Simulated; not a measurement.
# InSe (layers cut from the bulk crystal): band gap by G0W0 on PBE, part 2 of 2

How far does one-shot GW move the PBE gap of InSe (layers cut from the bulk crystal)?

PBE, then G0W0 on it, plane waves, PAW. Known limits of the many-body steps: not at the basis limit; coarse mesh for a sheet; no spin-orbit coupling.

So far. Step 3 (The PBE band structure): The gap is indirect, with the least direct gap 0.07 eV higher.

**4. G0W0 on the 6×6×1 mesh**

G0W0 replaces the xc potential by the self-energy, built once from these orbitals. Only a window of levels is corrected, while the sums run over the empty bands that the input names.

This step: G0W0 on PBE, plane waves, PAW.

input.yaml reads:

```yaml
crystal:
  lattice:
    - [4.0283608186, 0.0, 0.0]
    - [-2.0141804093, 3.4886628045, 0.0]
    - [0.0, 0.0, 34.0]
  atoms:
    - { symbol: Se, position: [0.3333333333, 0.6666666667, 0.4208345916] }
    - { symbol: In, position: [0.6666666667, 0.3333333333, 0.4589064024] }
    - { symbol: In, position: [0.6666666667, 0.3333333333, 0.5410935976] }
    - { symbol: Se, position: [0.3333333333, 0.6666666667, 0.5791654084] }
  periodic: [true, true, false]
kpoints:
  mp_grid: { grid: [6, 6, 1] }
hamiltonian:
  xc: pbe
scf:
  occupations: { method: fixed }
  convergence: { dr2_threshold: 1.0e-10 }
gw:
  n_empty_bands: 635
  ecut_chi: 70.0
  qp_bands: [v2, c2]
  qp_kpoints: band_edges
  screening: { model: contour_deformation }
```

Launch:

```
$ dft run input.yaml --threads 3 --pin off --max-ram 92160MiB --backend cuda --events-out ev --progress --plain --runs-dir out --devices 1 --max-vram 13GiB
```

Numbers of over 12 decimals in the logs are rounded to 6 here.

The log of the run:

```text
GPUs: using 1 of 1 available (devices: 1).
[...]
GPU FFT provider: cuFFT
GPU libraries: cuBLAS 13.8.2, cuFFT 12.4.0, cuSOLVER 12.3.4
Crystal: 4 atoms, lattice volume = 477.822 Å³
Basis set: ecut = 420 eV, 9353 PW (Γ)
Bands: 35, of which v1, the nominal top of the filled ones, is band 29 counted from 1 (28 counted from 0)
Symmetry: 12 space group operations
[...]
k-points: 7 of 36 (time reversal used)
[...]
GPU buffer pool allocated for 174960 grid points (all kernels)
[...]
SCF iter   1: F=—  HF=-22135.921318 eV  |F-HF|=—  |Δ(HF+E_count)|=         —  Δρ=1.03e-3  dr2=1.07e-2  ethr=1.77e-3  ⟨swp⟩=6.9  Hψ=996  notcnv=0  defer=28
[...]
SCF iter   9: F=-22135.920506 eV  HF=-22135.920506 eV  |F-HF|=2.84e-10  |Δ(HF+E_count)|=   4.95e-9  Δρ=1.13e-7  dr2=4.71e-11  ethr=1.00e-12  ⟨swp⟩=19.7  Hψ=1443  notcnv=0
SCF 1 converged in 9 iterations: F = -22135.920506 eV  dr2 = 4.71e-11
[...]
the band table was solved once the SCF had ended and its energy, with any forces and stress, was formed, with the checks that follow a solve (1296 applications of the Hamiltonian). They found nothing against the state; the energy, forces and stress were not computed again (output.eigenvalues in the input reference)
[...]
G₀W₀ screening: q 1/7
[... further progress lines ...]
SCF converged after 9 iterations
Free energy (F): -22135.920506 eV
[...]
Internal energy: -22135.920506 eV  (E = F + TS)
E sigma→0 (E₀):  -22135.920506 eV
Fermi energy:    -5.989695 eV
[...]
--- Band table (eV; the first three rows and the last of 7) ---
  k-point 0: bands = [... 25 lower, -6.4380, -6.3644, -6.3644, -6.0582, -4.3649, -3.1480, -0.9145 (-0.9145°), -0.9145 (-0.9145°), ... 2 higher]
  k-point 1: bands = [... 25 lower, -7.3828, -6.7430, -6.6352, -5.9897, -3.4505, -2.4826, -1.5786 (-1.5786°), -0.7128 (-0.7128°), ... 2 higher]
  k-point 2: bands = [... 25 lower, -7.6798, -7.2543, -7.0964, -6.3291, -3.4726, -3.3491, -1.4467, -1.1607, ... 2 higher]
  k-point 6: bands = [... 25 lower, -8.7162, -7.7044, -7.2465, -7.0576, -3.4140, -2.8801, -1.9427, -0.9336, ... 2 higher]
  ° read free of the cell's end (the report's vacuum.weakly_bound_levels)
--- G₀W₀: contour deformation, 6 samples at zero and on the imaginary axis and 2 off it, 36 q-points, 635 empty bands' worth ---
  eigenvalues of the whole cell's RPA ε∞ on this k-mesh (on a slab, of 1 + 4πα/V) = 1.2069, 2.7301, 2.7301; static W/v taken at q = 0 is 0.544426
  gw.qp_kpoints: band_edges: 6 of 7 stored k-points solved, in 1 pass; an edge of the gap read off the rows below is read off those points alone
    valence top: of the k-points left out ik 5 came nearest to being solved in a further pass, in band 29 (counted from 1, as in the quasiparticle table): it holds the edge there only if its correction is more favourable than any solved in that band by at least 0.711 eV; those differ by 0.080 eV
    conduction bottom: of the k-points left out ik 5 came nearest to being solved in a further pass, in band 30 (counted from 1, as in the quasiparticle table): it holds the edge there only if its correction is more favourable than any solved in that band by at least 0.943 eV; those differ by 0.392 eV
    ik  band        ε_KS         Σx   Σc(E_QP)       V_xc       Z   E_QP_lin       E_QP  E_QP is
     0    28     -6.3644   -17.9149     1.7009   -15.6139  0.7371    -6.9744    -6.9644  root
     0    29     -6.0582   -15.2784     1.3073   -13.2962  0.7423    -6.7457    -6.7331  root
     0    30     -4.3649    -9.9051    -2.8088   -13.2426  0.7727    -3.8310    -3.8362  root
     0    31     -3.1480    -8.1287    -3.4263   -12.1055  0.7775    -2.5921    -2.5975  root
     1    28     -6.6352   -17.7022     1.7799   -15.2952  0.7342    -7.2739    -7.2622  root
     1    29     -5.9897   -15.5535     1.2978   -13.5818  0.7441    -6.6759    -6.6636  root
     1    30     -3.4505   -10.6466    -3.0634   -14.3401  0.7616    -2.8110    -2.8203  root
     1    31     -2.4826    -7.4130    -3.5710   -11.4969  0.7690    -1.9620    -1.9697  root
     2    28     -7.0964   -17.4281     1.9370   -14.8244  0.7282    -7.7776    -7.7631  root
     2    29     -6.3291   -15.5853     1.3209   -13.5737  0.7432    -7.0331    -7.0197  root
     2    30     -3.4726    -7.1534    -3.1665   -10.7083  0.7756    -3.0808    -3.0842  root
     2    31     -3.3491   -10.1686    -3.2863   -14.0995  0.7634    -2.6946    -2.7046  root
     3    28     -7.2986   -17.3250     2.0075   -14.6366  0.7253    -7.9953    -7.9795  root
     3    29     -6.9117   -14.9345     1.4111   -12.7843  0.7399    -7.6682    -7.6508  root
     3    30     -3.6647    -9.8285    -3.2091   -13.6456  0.7688    -3.0485    -3.0568  root
     3    31     -3.6575    -7.8328    -3.0056   -11.2148  0.7719    -3.2779    -3.2810  root
     4    28     -7.3277   -17.0662     1.9522   -14.4342  0.7248    -8.0240    -8.0074  root
     4    29     -6.1154   -15.7862     1.3155   -13.7954  0.7439    -6.8031    -6.7905  root
     4    30     -2.9336   -11.0079    -3.3744   -15.0950  0.7533    -2.2070    -2.2209  root
     4    31     -2.6511    -7.5431    -3.3470   -11.3314  0.7661    -2.2046    -2.2099  root
     6    28     -7.2465   -16.8278     2.2052   -13.9260  0.7085    -7.9636    -7.9431  root
     6    29     -7.0576   -14.8603     1.3196   -12.7865  0.7469    -7.8285    -7.8118  root
     6    30     -3.4140    -6.9279    -3.0531   -10.3020  0.7733    -3.0907    -3.0930  root
     6    31     -2.8801   -10.3925    -3.4831   -14.5777  0.7593    -2.1651    -2.1781  root
```

Wall time 65 s (1 × NVIDIA H100 80GB HBM3 (shared by 6 runs) with 3 threads of AMD EPYC 7R13 (Zen 3), shared host); peak memory 2.5 GiB; 98 s of CPU time.

This step gave:

* bands summed: 664
* plane waves in the screening matrix: 641
* q-points in the mesh: 36
* G0W0 gap on the mesh: 2.827 eV
* k of the valence top: 0, 0.1667, 0
* k of the conduction bottom: 0, 0, 0
* starting gap on the mesh: 1.625 eV
* Z at the valence top: 0.7441
* Z at the conduction bottom: 0.7727
* least direct G0W0 gap on the computed points: 2.897 eV

The gap on the mesh goes from 1.62 eV to 2.83 eV, a correction of +1.20 eV. Between the two edge states, bare exchange in place of the xc potential would open the gap by 5.31 eV, and correlation takes back 4.11 eV.

Limits: finite bands, cutoff and mesh; coarse mesh for a sheet; no spin-orbit coupling. v1 is the top filled band, c1 the lowest empty one. The levels before and after the correction (eV, zero at the valence-band top of each column):

```
           conduction bottom  valence top
Kohn-Sham               1.62         0.00
     G0W0               2.83         0.00
```

```
                    level  occupation  energy (eV)
Kohn-Sham            Γ v2           2       -0.375
Kohn-Sham            Γ v1           2       -0.069
Kohn-Sham            Γ c1           0        1.625
Kohn-Sham            Γ c2           0        2.842
Kohn-Sham  (0 0.167 0) v2           2       -0.646
Kohn-Sham  (0 0.167 0) v1           2        0.000
Kohn-Sham  (0 0.167 0) c1           0        2.539
Kohn-Sham  (0 0.167 0) c2           0        3.507
     G0W0            Γ v2           2       -0.301
     G0W0            Γ v1           2       -0.069
     G0W0            Γ c1           0        2.827
     G0W0            Γ c2           0        4.066
     G0W0  (0 0.167 0) v2           2       -0.599
     G0W0  (0 0.167 0) v1           2        0.000
     G0W0  (0 0.167 0) c1           0        3.843
     G0W0  (0 0.167 0) c2           0        4.694
```

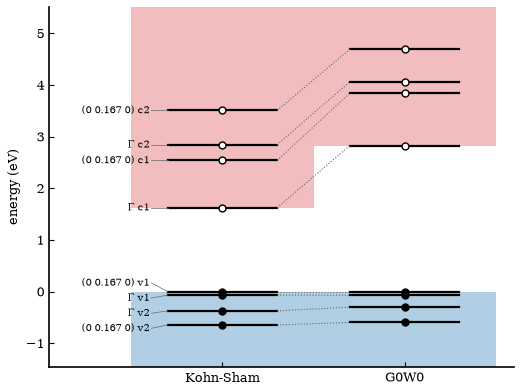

Levels before and after the correction. Shaded: valence and conduction bands. Filled marks are occupied levels, open marks empty ones.

How the two edges are built up, in eV (the quasiparticle level is the starting level plus Σx plus Σc less Vxc):

```
 run               edge  start      Σx     Σc     Vxc     Z     QP
G0W0        valence top  -5.99  -15.55   1.30  -13.58  0.74  -6.66
G0W0  conduction bottom  -4.36   -9.91  -2.81  -13.24  0.77  -3.84
```

**5. Spin-orbit coupling**

Spin-orbit coupling can split or shift the edges; a non-collinear run measures by how much.

This step: DFT, PBE with spin-orbit coupling, plane waves, PAW.

input.yaml, the sections that differ from step 4:

```yaml
kpoints:
  mp_grid: { grid: [6, 6, 1] }
  band_path:
    path:
      - [0.0, 0.0, 0.0]
      - [0.5, 0.0, 0.0]
      - [0.3333333333, 0.3333333333, 0.0]
      - [0.1, 0.1, 0.0]
    npoints: 1
scf:
  occupations: { method: fixed }
  n_extra_bands: 10
magnetization:
  noncollinear: true
  spin_orbit: true
output:
  eigenvalues: true
  forces: true
  stress: true
# crystal, hamiltonian: as in step 4
# gw: removed
```

The log of the run:

```text
[...]
GPUs: using 1 of 1 available (devices: 1).
[...]
non-collinear run that drives no moment, with spin-orbit: no starting moment large enough to seed its density (crystal.atoms[].spin), no starting occupations that ask for one, no magnetisation constraint and no magnetic field, so the semilocal B_xc is pinned to zero
[...]
GPU FFT provider: cuFFT
GPU libraries: cuBLAS 13.8.2, cuFFT 12.4.0, cuSOLVER 12.3.4
Crystal: 4 atoms, lattice volume = 477.822 Å³
Basis set: ecut = 420 eV, 9353 PW (Γ), exchange–correlation on 54×54×480 points (8 copies of the dense FFT grid, shifted against one another)
Bands: 68, of which v1, the nominal top of the filled ones, is band 58 counted from 1 (57 counted from 0)
Symmetry: 12 space group operations + 12 with time reversal
[...]
k-points: 7 of 36 (time reversal used)
Projection manifold: j_resolved (fully-relativistic pseudo-atomic orbitals)
[...]
GPU buffer pool allocated for 174960 grid points (all kernels)
[...]
SCF iter   1: F=—  HF=-22140.564489 eV  |F-HF|=—  |Δ(HF+E_count)|=         —  Δρ=1.49e-2  dr2=2.02e0  dr2_m=0.00e0 (ungated)  ethr=3.10e-3  |M|=0.00e0 ∫|m|=0.00e0 μB  |m|>n=0.0e0 m-floor=0.0e0 τ_xc=0.0e0  β_m=0.30  ⟨swp⟩=7.6  Hψ=2357  notcnv=0  defer=42
[...]
spin=Noncollinear: Resta preconditioning applied to the charge; magnetization (m_x, m_y, m_z) channels mix plain (no charge-response kernel on spin).
[...]
SCF converged after 9 iterations
Magnetization: |M| = 0.0000 μB,  M = (+0.0000, +0.0000, +0.0000) μB
Absolute magnetization: 0.0000 μB (∫|m|)
  site 0: m = (+0.0000, +0.0000, +0.0000) μB, |m| = 0.0000 μB  (R = 1.10 Å)
  site 1: m = (+0.0000, +0.0000, +0.0000) μB, |m| = 0.0000 μB  (R = 1.10 Å)
  site 2: m = (+0.0000, +0.0000, +0.0000) μB, |m| = 0.0000 μB  (R = 1.10 Å)
  site 3: m = (+0.0000, +0.0000, +0.0000) μB, |m| = 0.0000 μB  (R = 1.10 Å)
Free energy (F): -22140.094293 eV
[...]
Internal energy: -22140.094293 eV  (E = F + TS)
E sigma→0 (E₀):  -22140.094293 eV
Fermi energy:    -5.963052 eV
[...]
--- Forces (eV/Å), atoms counted from 1 ---
  atom   1  Se     0.00000000     0.00000000    -0.06981667
  atom   2  In     0.00000000    -0.00000000    -0.05500733
  atom   3  In     0.00000000    -0.00000000     0.05500733
  atom   4  Se     0.00000000     0.00000000     0.06981667
  max |Σ_I F_I| component: 1.62e-17 eV/Å
--- 2D stress c σ (N/m, compression-positive) ---
        1.077867       0.000000       0.000000
        0.000000       1.077867       0.000000
        0.000000       0.000000       0.000000
  P = ½ c Tr σ = 1.0779 N/m
--- Band table (eV; the first three rows and the last of 7) ---
  k-point 0: bands = [... 54 lower, -6.2195, -6.2195, -5.9907, -5.9907, -4.3566, -4.3566, -3.1553, -3.1553, ... 6 higher]
  k-point 1: bands = [... 54 lower, -6.6424, -6.6424, -5.9631, -5.9631, -3.4425, -3.4425, -2.4929, -2.4929, ... 6 higher]
  k-point 2: bands = [... 54 lower, -7.1093, -7.1093, -6.3110, -6.3110, -3.4750, -3.4750, -3.3385, -3.3385, ... 6 higher]
  k-point 6: bands = [... 54 lower, -7.2767, -7.2203, -7.1003, -7.0068, -3.4193, -3.3955, -2.9460, -2.8090, ... 6 higher]
  ° read free of the cell's end (the report's vacuum.weakly_bound_levels)
```

Elapsed: 10 s, on 1 × NVIDIA H100 80GB HBM3 (shared by 6 runs) with 3 threads; peak memory 1.2 GiB.

Numbers from this step:

- gap: 1.600 eV
- valence top at: k = (0.100, 0.100, 0.000)
- conduction bottom at: Γ
- least direct gap: 1.634 eV
- cell height: 34 Å
- thickness between outer atoms: 5.383 Å
- ionisation potential (top face): 5.957 eV
- electron affinity (top face): 4.357 eV

The gap stands −0.02 eV against PBE.

With spin-orbit coupling the PBE gap goes from 1.622 eV to 1.600 eV, a change of −0.021 eV, read at the same corners and edge points and on the mesh. Added to the G0W0 gap, 2.824 eV (2.827 eV on the mesh, less 0.003 eV for edges off it), it gives 2.803 eV.

**6. Summary of results**

| Item | Value |
| --- | --- |
| PBE gap | 1.62 eV, indirect |
| G0W0 gap on the mesh | 2.83 eV, from k = (0.000, 0.167, 0.000) to k = Γ |
| with the spin-orbit change | 2.80 eV |
| GW settings | 6×6×1 mesh, 635 empty bands, screening to 70 eV |
| known limits | not at the basis limit; coarse mesh for a sheet |

What this shows: The correction moves the gap on the mesh from 1.62 eV to 2.83 eV (+1.20 eV): the valence edge shifts by −0.67 eV and the conduction edge by +0.53 eV on the run's own scale; in a sheet such absolute shifts are far from their band limit. Z is 0.74 and 0.77 at the edges, as usual for well-defined quasiparticles. The GW step took 65 s, about 6.1 times the 11 s of the PBE step. The run is at finite bands, cutoff and mesh; with a second rung (283 bands and 38 eV gave 2.81 eV, 664 bands and 70 eV 2.83 eV), a line in one over the bands estimates the limit at 2.84 eV on this mesh. The mesh in the plane is coarse for a sheet; gap and any exciton binding can still move on denser ones.

[Paths, hosts, dates, memory and timing lines, banners, echoed tables and standing remarks are left out of the program output.]

[Logs are printed without paths, hosts, clocks, repeated set-up lines and the standing remarks that a program may print on its own settings, such as how far it seeks lower states.]

[Runs of the session that timed out or met a known fault of the program may be left out.]

[Cells called generated may have been cut or substituted from an entry of the Crystallography Open Database or the Materials Project.]

[Hosts, paths, dates, database ids (printed as entryN), source tags and the programs' standing remarks are cut or masked in the printed files.]
